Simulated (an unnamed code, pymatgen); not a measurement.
# Lattice constants of ZrSiO₄: measured and computed

Zircon (ZrSiO₄) in the tetragonal space group I4₁/amd, a = 6.610 Å and c = 5.986 Å, as measured (American Mineralogist 86, 681 (2001)). The cell and the atoms were relaxed at zero pressure with three functionals in the unnamed code.

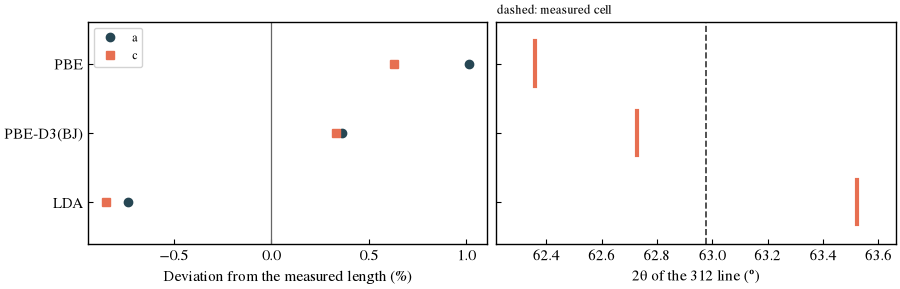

PBE-D3(BJ) comes closest to the measured volume (+1.1 %); LDA gives the smallest cell (−2.3 %) and PBE the largest (+2.7 %). The dispersion correction in PBE-D3(BJ) makes the cell's volume 1.6 % smaller than with PBE alone. In a powder pattern that matters: with Co Kα radiation (1.7903 Å) the (312) line stands at 62.98° for the measured cell and between 62.36° and 63.52° for the computed ones. The computed cells leave out thermal expansion and zero-point motion, which usually make a real cell slightly larger; the temperature of the measurement isn't recorded.

| functional | a (Å) | c (Å) | volume (%) |
| --- | --- | --- | --- |
| measured | 6.610 | 5.986 |  |
| LDA | 6.562 | 5.935 | −2.3 |
| PBE-D3(BJ) | 6.634 | 6.006 | +1.1 |
| PBE | 6.677 | 6.024 | +2.7 |

Run times and hardware (ZrSiO4), all on 4 threads of Arm Neoverse V2, shared host:

| program | run | level | atoms | k-mesh | cutoff | wall time |
| --- | --- | --- | --- | --- | --- | --- |
| pymatgen | X-ray powder pattern | – | – | – | – | 1.9 s |
| unnamed code | cell relaxation | PBE | 12 | 6×6×6 | 420 eV | 27 s |
| unnamed code | cell relaxation | LDA | 12 | 6×6×6 | 420 eV | 20 s |
| unnamed code | cell relaxation | PBE-D3(BJ) | 12 | 6×6×6 | 420 eV | 20 s |
